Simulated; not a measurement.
# Mode Grüneisen parameters of InPd

InPd (space group Pm3̄m, No. 221); a = 3.247 Å. Phonons computed with PBEsol by density-functional perturbation theory on 4 × 4 × 4 wavevectors (a plane-wave cutoff of 420 eV and 16 × 16 × 16 k-points).

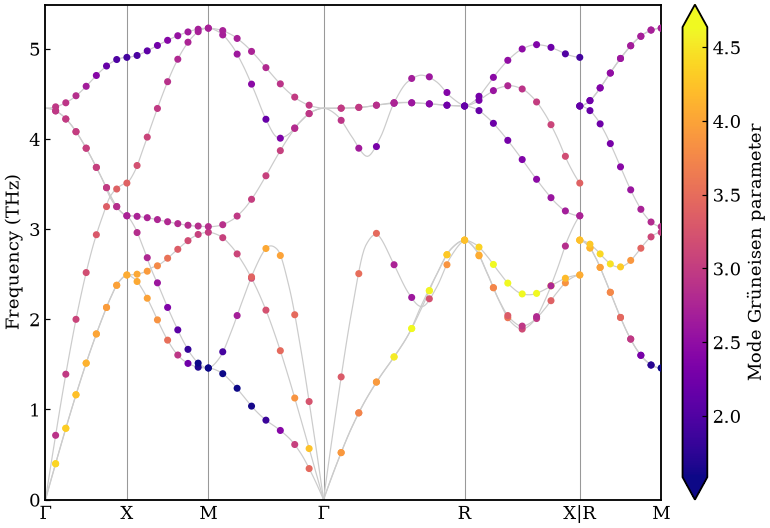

The Grüneisen parameter of a mode, −d ln ω / d ln V, tells how its frequency responds to a change of volume; here it comes from phonons at 98.0 and 102.0 % of the volume. Apart from Γ itself it runs on this path from 1.47 (at M, 1.46 THz) to 5.40 (between R and X, about 50 % of the way from R, 2.28 THz). All the modes shown soften when the crystal expands.

Run time: 8.6 min on 4 threads of Arm Neoverse V2, shared host (DFPT phonons, PBEsol, InPd, 2 atoms, k-mesh 16×16×16, cutoff 420 eV, q-mesh 4×4×4).
